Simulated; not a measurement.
## Preparing AlClO (Pmmn) as a host crystal

Aim: the runs on the perfect crystal AlClO (Pmmn) that a defect calculation needs first.

Main program and level: unnamed code; plane-wave PAW DFT, PBEsol; single point of the host's primitive cell on a dense mesh, in the first sound run; inputs show where later runs differ.

## 1. Starting point

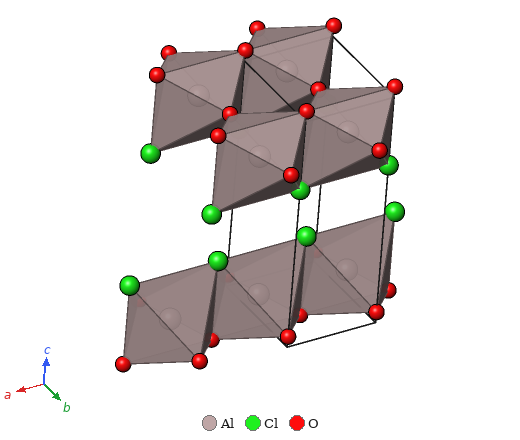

Start, viewed from a free direction; aluminium light grey, chlorine green, oxygen red. 2×1×1 cells are drawn. Some periodic images of atoms are drawn too.

## 2. Primitive cell on a dense mesh

A dense mesh gives the host's converged energy, against which the supercell's sampling is tested.

dense/input.yaml reads:

```yaml
crystal:
  lattice:
    - [3.1388512231, 0.0, 0.0]
    - [0.0, 3.6378670591, 0.0]
    - [0.0, 0.0, 8.2874769945]
  atoms:
    - { symbol: Al, position: [0.5, 0.0, 0.9007079656] }
    - { symbol: Al, position: [0.0, 0.5, 0.0992920344] }
    - { symbol: Cl, position: [0.0, 0.0, 0.6983615182] }
    - { symbol: Cl, position: [0.5, 0.5, 0.3016384818] }
    - { symbol: O, position: [0.5, 0.5, 0.9532312664] }
    - { symbol: O, position: [0.0, 0.0, 0.0467687336] }
basis:
  ecutwfc: 420
  xc_grid: 2
hamiltonian:
  xc: pbesol
kpoints:
  mp_grid: { grid: [9, 8, 4] }
scf:
  occupations: { method: fermi_dirac, width: 0.01 }
  max_iter: 80
```

Run with:

```bash
dft run input.yaml --threads 4 --pin off --max-ram 7536MiB --backend cpu --events-out ev --progress --plain --runs-dir out
```

Numbers of over 12 decimals in the logs are rounded to 6 here.

What it wrote:

```text
Engine: dft, x86_64-unknown-linux-gnu
Pseudopotentials: kind: paw
Pseudopotential: Al, paw, valence charge 3, recommended cutoff 420 eV (normal), Al.paw
Pseudopotential: Cl, paw, valence charge 7, recommended cutoff 420 eV (normal), Cl.paw
Pseudopotential: O, paw, valence charge 6, recommended cutoff 420 eV (normal), O.paw
Functional definition: PBEsol
  exchange = pbesol_x
  correlation = pbesol_c
Crystal: 6 atoms, lattice volume = 94.632 Å³
Basis set: ecut = 420 eV, 1805 PW (Γ), exchange–correlation on 48×50×120 points (8 copies of the dense FFT grid, shifted against one another)
Bands: 22, of which v1, the nominal top of the filled ones, is band 16 counted from 1 (15 counted from 0)
Symmetry: 8 space group operations
Space group: Pmmn (ITA 59), of the structure as read, at distance tolerance 4.6e-5 Å
k-points: 75 of 288
Non-local potential: Al, projectors of the file, l = 0: 2, l = 1: 2, l = 2: 1
Non-local potential: Cl, projectors of the file, l = 0: 2, l = 1: 2, l = 2: 2
Non-local potential: O, projectors of the file, l = 0: 2, l = 1: 2, l = 2: 1
PAW form: soft (Blöchl's): semilocal exchange-correlation on the pseudo side does not see the compensation charge
PAW frozen core: Al, regenerated for the run's functional, and the local potential with it (the file was generated under x = pbe(κ = 0.804, μ = 0.219515), c = pbe(β = 0.066725))
PAW frozen core: Cl, regenerated for the run's functional, and the local potential with it (the file was generated under x = pbe(κ = 0.804, μ = 0.219515), c = pbe(β = 0.066725))
PAW frozen core: O, regenerated for the run's functional, and the local potential with it (the file was generated under x = pbe(κ = 0.804, μ = 0.219515), c = pbe(β = 0.066725))
PAW one-centre angular grid: Al, 110 points (default); XC on 64 Gauss nodes
PAW one-centre angular grid: Cl, 110 points (default); XC on 64 Gauss nodes
PAW one-centre angular grid: O, 110 points (default); XC on 64 Gauss nodes
Initial density: superposition of atomic densities (neutral atoms: chi_scale 0, normalization atom), corrected by the library's trained network
Initial wavefunctions: pseudopotential atomic-orbital guess
Functional: x = pbesol(κ = 0.804, μ = 0.123457), c = pbesol(β = 0.046)
SCF iter   1: F=—  HF=-4301.719943 eV  |F-HF|=—  |Δ(HF+E_count)|=         —  Δρ=9.32e-3  dr2=7.02e-2  ethr=1.77e-3  ⟨swp⟩=7.5  Hψ=9983  notcnv=0
preconditioner: auto → Resta (q_TF=auto, 2.277 Å⁻¹)  ε∞=3.2  [insulator: Δε(μ)=5.620 eV  Ē_g=14.453 eV  σ=0.010 eV  W_gap=1.00  n_scr=18 (ndim 8)  ℏωp=21.6 eV  f_vac=0.109  D(μ)=0.00/eV (n_scr^D=0)  ε∞_Penn≈3.2]
SCF iter   2: F=—  HF=-4301.699980 eV  |F-HF|=—  |Δ(HF+E_count)|=   2.00e-2  Δρ=2.19e-3  dr2=4.06e-3  ethr=2.20e-4  ⟨swp⟩=2.1  Hψ=3640  notcnv=0  defer=124
SCF iter   3: F=—  HF=-4301.699458 eV  |F-HF|=—  |Δ(HF+E_count)|=   5.21e-4  Δρ=9.04e-4  dr2=5.71e-4  ethr=1.27e-5  ⟨swp⟩=2.7  Hψ=2739  notcnv=0  defer=49
automatic band count: iteration 3 solves 21 bands in place of 22: the levels show a gap, and the empty bands left out lie too high to hold charge; the band table lists the bands solved (type scf.n_extra_bands for more)
SCF iter   4: F=—  HF=-4301.699518 eV  |F-HF|=—  |Δ(HF+E_count)|=   5.97e-5  Δρ=2.88e-4  dr2=4.76e-5  ethr=1.78e-6  ⟨swp⟩=2.7  Hψ=2657  notcnv=0  defer=49
SCF iter   5: F=—  HF=-4301.699545 eV  |F-HF|=—  |Δ(HF+E_count)|=   2.70e-5  Δρ=3.41e-5  dr2=1.13e-6  ethr=1.49e-7  ⟨swp⟩=2.5  Hψ=2761  notcnv=0  defer=49
SCF iter   6: F=-4301.699547 eV  HF=-4301.699547 eV  |F-HF|=5.63e-8  |Δ(HF+E_count)|=   2.09e-6  Δρ=7.69e-6  dr2=9.32e-8  ethr=3.13e-10  ⟨swp⟩=3.0  Hψ=4117  notcnv=0
SCF 1 converged in 6 iterations: F = -4301.699547 eV  dr2 = 9.32e-8
  greatest PAW one-centre occupation: 0.907 electrons in one spin orbital (limit 2), on the Cl atom at site 3 (counted from 0), in its partial waves of l = 0
SCF converged after 6 iterations
Free energy (F): -4301.699547 eV
Harris-Foulkes:  -4301.699547 eV  (|F-HF|=5.63e-8)
Internal energy: -4301.699547 eV  (E = F + TS)
E sigma→0 (E₀):  -4301.699547 eV
Fermi energy:    5.913495 eV
--- Per-component energies (eV) ---
  E_band       = -86.879471
  E_kinetic    = 731.724629
  E_local      = -1992.559499  (includes V_loc(G=0)·N_el)
  E_nonlocal   = 172.546487
  E_hartree    = 784.589114
  E_xc         = -440.557666
  E_vxc        = -493.630333  (∫ρ·V_xc dr)
  E_paw        = -2498.516714  (= ΣΔE_a)
  E_vpaw       = -74.147891  (= ΣTr[D̂ρ^β])
  E_aug_tail   = 0.005165  (compensation charges beyond the density's cutoff)
  E_ewald      = -1059.196780
  E_core_change = 0.265718  (= ΣΔE_core)
  E_smearing   = -0.000000  (= −TS)
  E_closure    = -0.000000  (closes the sum)
  Σ components = -4301.699547   (vs F -4301.699547, Δ=0.00e0)
```

It took 1.4 s on 4 threads of Intel Xeon 6975P-C (Granite Rapids), shared host; peak memory 0.53 GiB.

## 3. Self-consistent run

This step: plane-wave PAW DFT, PBEsol; single point of the defect-free supercell, a test of its k-points.

System of this step: AlClO (Pmmn). The structure is orthorhombic, space group Pmmn (No. 59). Conventional cell: a = 3.139 Å, b = 3.638 Å, c = 8.287 Å, α = 90.00°, β = 90.00°, γ = 90.00°. Al has 4 O at 1.87 to 1.98 Å and 2 Cl at 2.30 Å nearest. Nearest to Cl lie 2 Al at 2.30 Å. O has 4 Al at 1.87 to 1.98 Å nearest. Farther neighbours and most contacts between anions are not listed.

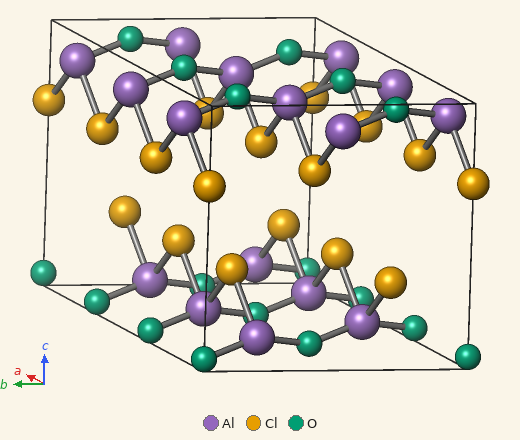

The cell of this step (aluminium purple, chlorine orange, oxygen teal). Bonds to atoms that aren't drawn are left out. Some periodic images of atoms are drawn too.

pristine.sampling/input.yaml reads:

```yaml
crystal:
  lattice:
    - [9.4165536694, 0.0, 0.0]
    - [3.1388512231, 7.2757341181, 0.0]
    - [0.0, 0.0, 8.2874769945]
  atoms:
    - { symbol: Al, position: [0.0, 0.5, 0.9007079656] }
    - { symbol: Al, position: [0.1666666667, 0.0, 0.9007079656] }
    - { symbol: Al, position: [0.0833333333, 0.75, 0.0992920344] }
    - { symbol: Al, position: [0.25, 0.25, 0.0992920344] }
    - { symbol: Cl, position: [0.0, 0.0, 0.6983615182] }
    - { symbol: Cl, position: [0.1666666667, 0.5, 0.6983615182] }
    - { symbol: Cl, position: [0.0833333333, 0.25, 0.3016384818] }
    - { symbol: Cl, position: [0.25, 0.75, 0.3016384818] }
    - { symbol: O, position: [0.0833333333, 0.25, 0.9532312664] }
    - { symbol: O, position: [0.25, 0.75, 0.9532312664] }
    - { symbol: O, position: [0.0, 0.0, 0.0467687336] }
    - { symbol: O, position: [0.1666666667, 0.5, 0.0467687336] }
    - { symbol: Al, position: [0.3333333333, 0.5, 0.9007079656] }
    - { symbol: Al, position: [0.5, 0.0, 0.9007079656] }
    - { symbol: Al, position: [0.4166666667, 0.75, 0.0992920344] }
    - { symbol: Al, position: [0.5833333333, 0.25, 0.0992920344] }
    - { symbol: Cl, position: [0.3333333333, 0.0, 0.6983615182] }
    - { symbol: Cl, position: [0.5, 0.5, 0.6983615182] }
    - { symbol: Cl, position: [0.4166666667, 0.25, 0.3016384818] }
    - { symbol: Cl, position: [0.5833333333, 0.75, 0.3016384818] }
    - { symbol: O, position: [0.4166666667, 0.25, 0.9532312664] }
    - { symbol: O, position: [0.5833333333, 0.75, 0.9532312664] }
    - { symbol: O, position: [0.3333333333, 0.0, 0.0467687336] }
    - { symbol: O, position: [0.5, 0.5, 0.0467687336] }
    - { symbol: Al, position: [0.6666666667, 0.5, 0.9007079656] }
    - { symbol: Al, position: [0.8333333333, 0.0, 0.9007079656] }
    - { symbol: Al, position: [0.75, 0.75, 0.0992920344] }
    - { symbol: Al, position: [0.9166666667, 0.25, 0.0992920344] }
    - { symbol: Cl, position: [0.6666666667, 0.0, 0.6983615182] }
    - { symbol: Cl, position: [0.8333333333, 0.5, 0.6983615182] }
    - { symbol: Cl, position: [0.75, 0.25, 0.3016384818] }
    - { symbol: Cl, position: [0.9166666667, 0.75, 0.3016384818] }
    - { symbol: O, position: [0.75, 0.25, 0.9532312664] }
    - { symbol: O, position: [0.9166666667, 0.75, 0.9532312664] }
    - { symbol: O, position: [0.6666666667, 0.0, 0.0467687336] }
    - { symbol: O, position: [0.8333333333, 0.5, 0.0467687336] }
basis:
  ecutwfc: 420
  xc_grid: 2
hamiltonian:
  xc: pbesol
kpoints:
  mp_grid: { grid: [1, 1, 1] }
scf:
  occupations: { method: fermi_dirac, width: 0.01 }
  max_iter: 80
```

What it wrote:

```text
[...]
Crystal: 36 atoms, lattice volume = 567.794 Å³
Basis set: ecut = 420 eV, 11065 PW (Γ), exchange–correlation on 128×108×120 points (8 copies of the dense FFT grid, shifted against one another)
Bands: 132, of which v1, the nominal top of the filled ones, is band 96 counted from 1 (95 counted from 0)
Symmetry: 24 space group operations
[...]
k-points: 1
[...]
SCF iter   1: F=—  HF=-25809.554698 eV  |F-HF|=—  |Δ(HF+E_count)|=         —  Δρ=8.96e-3  dr2=3.72e-1  ethr=1.77e-3  ⟨swp⟩=7.0  Hψ=622  notcnv=0  defer=10
[...]
SCF iter   7: F=-25809.448615 eV  HF=-25809.448615 eV  |F-HF|=3.32e-8  |Δ(HF+E_count)|=   4.14e-7  Δρ=1.96e-6  dr2=2.30e-8  ethr=2.60e-10  ⟨swp⟩=1.0  Hψ=294  notcnv=0
SCF 1 converged in 7 iterations: F = -25809.448615 eV  dr2 = 2.30e-8
[...]
SCF converged after 7 iterations
Free energy (F): -25809.448615 eV
[...]
Internal energy: -25809.448615 eV  (E = F + TS)
E sigma→0 (E₀):  -25809.448615 eV
Fermi energy:    5.814771 eV
[...]
```

Elapsed: 1.2 s, on 4 threads; peak memory 0.67 GiB; 3.6 s of CPU time.

Numbers from this step:

| Item | Value |
| --- | --- |
| energy over dense mesh | 0.02080 eV/atom |

## 4. Defect free supercell relaxed from its symmetric sites

This cell, the one that will hold the defects, is built from the relaxed host. Its coarser k-points can move the atoms a little, so it is relaxed from the symmetric sites, as the reference for the test of stability.

This step: plane-wave PAW DFT, PBEsol; relaxation of the defect-free supercell from its symmetric sites.

pristine.symmetric/input.yaml, as its differences from pristine.sampling/input.yaml of step 3:

```diff
@@ -52 +52,12 @@
   max_iter: 80
+output:
+  forces: true
+relax:
+  f_tol: 0.01
+  max_steps: 60
+  escape_saddle: false
+checkpoint:
+  write: "../pristine.symmetric.run"
+  compress: false
+  write_wavefunctions: false
+  write_every: 100000
```

What it wrote:

```text
[... repeated set-up lines and file paths are left out, and long positions are rounded to six places ...]
[...]
Crystal: 36 atoms, lattice volume = 567.794 Å³
Basis set: ecut = 420 eV, 11065 PW (Γ), exchange–correlation on 128×108×120 points (8 copies of the dense FFT grid, shifted against one another)
Bands: 132, of which v1, the nominal top of the filled ones, is band 96 counted from 1 (95 counted from 0)
Symmetry: 24 space group operations
[...]
k-points: 1
[...]
SCF iter   1: F=—  HF=-25809.554698 eV  |F-HF|=—  |Δ(HF+E_count)|=         —  Δρ=8.96e-3  dr2=3.72e-1  ethr=1.77e-3  ⟨swp⟩=7.0  Hψ=622  notcnv=0  defer=10
[...]
SCF iter   6: F=-25809.448615 eV  HF=-25809.448615 eV  |F-HF|=3.46e-7  |Δ(HF+E_count)|=   1.02e-5  Δρ=9.07e-6  dr2=4.99e-7  ethr=1.30e-9  ⟨swp⟩=5.0  Hψ=472  notcnv=0
SCF 1 converged in 6 iterations: F = -25809.448615 eV  dr2 = 4.99e-7
[...]
relax step   1: F+E_penalty+E_count = -25809.44861537 eV  Δ(F+E_penalty+E_count) = +0.000e0 eV  max|allowed force component| = 9.233e-3 eV/Å  Δτ_max = 0.0000 Å  (6 SCF iters, dr2 threshold 2.50e-6 eV, accepted)
[...]
iter 1 solved again at ethr=2.63e-10 eV; its pass at ethr=3.10e-3 eV (dr2=5.05e-7 eV) is discarded
[...]
SCF iter   3: F=-25809.448615 eV  HF=-25809.448615 eV  |F-HF|=1.41e-8  |Δ(HF+E_count)|=   2.15e-7  Δρ=1.79e-6  dr2=1.78e-8  ethr=5.21e-11  ⟨swp⟩=4.0  Hψ=408  notcnv=0
SCF 2 converged in 3 iterations: F = -25809.448615 eV  dr2 = 1.78e-8
relax step   2: F+E_penalty+E_count = -25809.44861547 eV  Δ(F+E_penalty+E_count) = -1.043e-7 eV  max|allowed force component| = 9.263e-3 eV/Å  Δτ_max = 0.0000 Å  (3 SCF iters, accepted)
SCF converged after 3 iterations
Free energy (F): -25809.448615 eV
[...]
Internal energy: -25809.448615 eV  (E = F + TS)
E sigma→0 (E₀):  -25809.448615 eV
Fermi energy:    5.814759 eV
[...]
--- Forces (eV/Å), atoms counted from 1 ---
  atom   1  Al     0.00000000     0.00000000     0.00608612
  atom   2  Al     0.00000000     0.00000000     0.00608612
  atom   3  Al     0.00000000     0.00000000    -0.00608612
  atom   4  Al     0.00000000    -0.00000000    -0.00608612
  atom   5  Cl     0.00000000    -0.00000000     0.00926282
  atom   6  Cl     0.00000000    -0.00000000     0.00926282
  atom   7  Cl    -0.00000000    -0.00000000    -0.00926282
  atom   8  Cl    -0.00000000    -0.00000000    -0.00926282
  atom   9  O     -0.00000000    -0.00000000     0.00245888
  atom  10  O     -0.00000000     0.00000000     0.00245888
  atom  11  O     -0.00000000    -0.00000000    -0.00245888
  atom  12  O      0.00000000    -0.00000000    -0.00245888
  atom  13  Al     0.00000000     0.00000000     0.00608612
  atom  14  Al     0.00000000    -0.00000000     0.00608612
  atom  15  Al     0.00000000     0.00000000    -0.00608612
  atom  16  Al     0.00000000    -0.00000000    -0.00608612
  atom  17  Cl     0.00000000    -0.00000000     0.00926282
  atom  18  Cl     0.00000000     0.00000000     0.00926282
  atom  19  Cl    -0.00000000    -0.00000000    -0.00926282
  atom  20  Cl    -0.00000000     0.00000000    -0.00926282
  atom  21  O      0.00000000     0.00000000     0.00245888
  atom  22  O      0.00000000     0.00000000     0.00245888
  atom  23  O      0.00000000     0.00000000    -0.00245888
  atom  24  O      0.00000000     0.00000000    -0.00245888
  atom  25  Al     0.00000000    -0.00000000     0.00608612
  atom  26  Al     0.00000000    -0.00000000     0.00608612
  atom  27  Al     0.00000000    -0.00000000    -0.00608612
  atom  28  Al     0.00000000    -0.00000000    -0.00608612
  atom  29  Cl     0.00000000     0.00000000     0.00926282
  atom  30  Cl     0.00000000    -0.00000000     0.00926282
  atom  31  Cl    -0.00000000     0.00000000    -0.00926282
  atom  32  Cl    -0.00000000     0.00000000    -0.00926282
  atom  33  O      0.00000000    -0.00000000     0.00245888
  atom  34  O      0.00000000    -0.00000000     0.00245888
  atom  35  O      0.00000000     0.00000000    -0.00245888
  atom  36  O      0.00000000     0.00000000    -0.00245888
  max |Σ_I F_I| component: 6.07e-18 eV/Å
--- Relaxed structure (2 steps of the walk, 2 accepted, 0 SCFs on fresh bases) ---
  F+E_penalty+E_count = -25809.44861547 eV   max|allowed force component| = 9.263e-3 eV/Å
  atoms:
    - { symbol: Al, position: [0.0, 0.5, 0.900708] }
    - { symbol: Al, position: [0.166667, 0.0, 0.900708] }
    - { symbol: Al, position: [0.083333, 0.750000, 0.099292] }
    - { symbol: Al, position: [0.25, 0.25, 0.099292] }
    - { symbol: Cl, position: [0.0, 0.0, 0.6983615182] }
    - { symbol: Cl, position: [0.166667, 0.5, 0.6983615182] }
    - { symbol: Cl, position: [0.083333, 0.25, 0.301638] }
    - { symbol: Cl, position: [0.250000, 0.750000, 0.301638] }
    - { symbol: O, position: [0.083333, 0.25, 0.953231] }
    - { symbol: O, position: [0.250000, 0.750000, 0.953231] }
    - { symbol: O, position: [0.0, 0.0, 0.046769] }
    - { symbol: O, position: [0.166667, 0.5, 0.046769] }
    - { symbol: Al, position: [0.333333, 0.5, 0.900708] }
    - { symbol: Al, position: [0.5, 0.0, 0.900708] }
    - { symbol: Al, position: [0.416667, 0.750000, 0.099292] }
    - { symbol: Al, position: [0.583333, 0.25, 0.099292] }
    - { symbol: Cl, position: [0.333333, 0.0, 0.6983615182] }
    - { symbol: Cl, position: [0.5, 0.5, 0.6983615182] }
    - { symbol: Cl, position: [0.416667, 0.25, 0.301638] }
    - { symbol: Cl, position: [0.583333, 0.750000, 0.301638] }
    - { symbol: O, position: [0.416667, 0.25, 0.953231] }
    - { symbol: O, position: [0.583333, 0.750000, 0.953231] }
    - { symbol: O, position: [0.333333, 0.0, 0.046769] }
    - { symbol: O, position: [0.5, 0.5, 0.046769] }
    - { symbol: Al, position: [0.666667, 0.5, 0.900708] }
    - { symbol: Al, position: [0.833333, 0.0, 0.900708] }
    - { symbol: Al, position: [0.75, 0.750000, 0.099292] }
    - { symbol: Al, position: [0.916667, 0.25, 0.099292] }
    - { symbol: Cl, position: [0.666667, 0.0, 0.6983615182] }
    - { symbol: Cl, position: [0.833333, 0.5, 0.6983615182] }
    - { symbol: Cl, position: [0.750000, 0.25, 0.301638] }
    - { symbol: Cl, position: [0.916667, 0.750000, 0.301638] }
    - { symbol: O, position: [0.750000, 0.25, 0.953231] }
    - { symbol: O, position: [0.916667, 0.750000, 0.953231] }
    - { symbol: O, position: [0.666667, 0.0, 0.046769] }
    - { symbol: O, position: [0.833333, 0.5, 0.046769] }
```

Run time: 1.5 s. Hardware: 4 threads; peak memory 0.7 GiB; 4.7 s of CPU time.

Hardly anything moved in the relaxation; the energy changed by under 0.2 meV an atom.

[end of part 1 of 2]

[Logs are printed without paths, hosts, clocks, repeated set-up lines and the standing remarks that a program may print on its own settings, such as how far it seeks lower states.]

[Hosts, paths, dates, database ids (printed as entryN), source tags and the programs' standing remarks are cut or masked in the printed files.]

[Runs of the host that timed out are not shown.]

[For some hosts the program warned that the k-mesh of the response run may be too coarse for force constants and the static dielectric constant; such warnings are not always shown.]
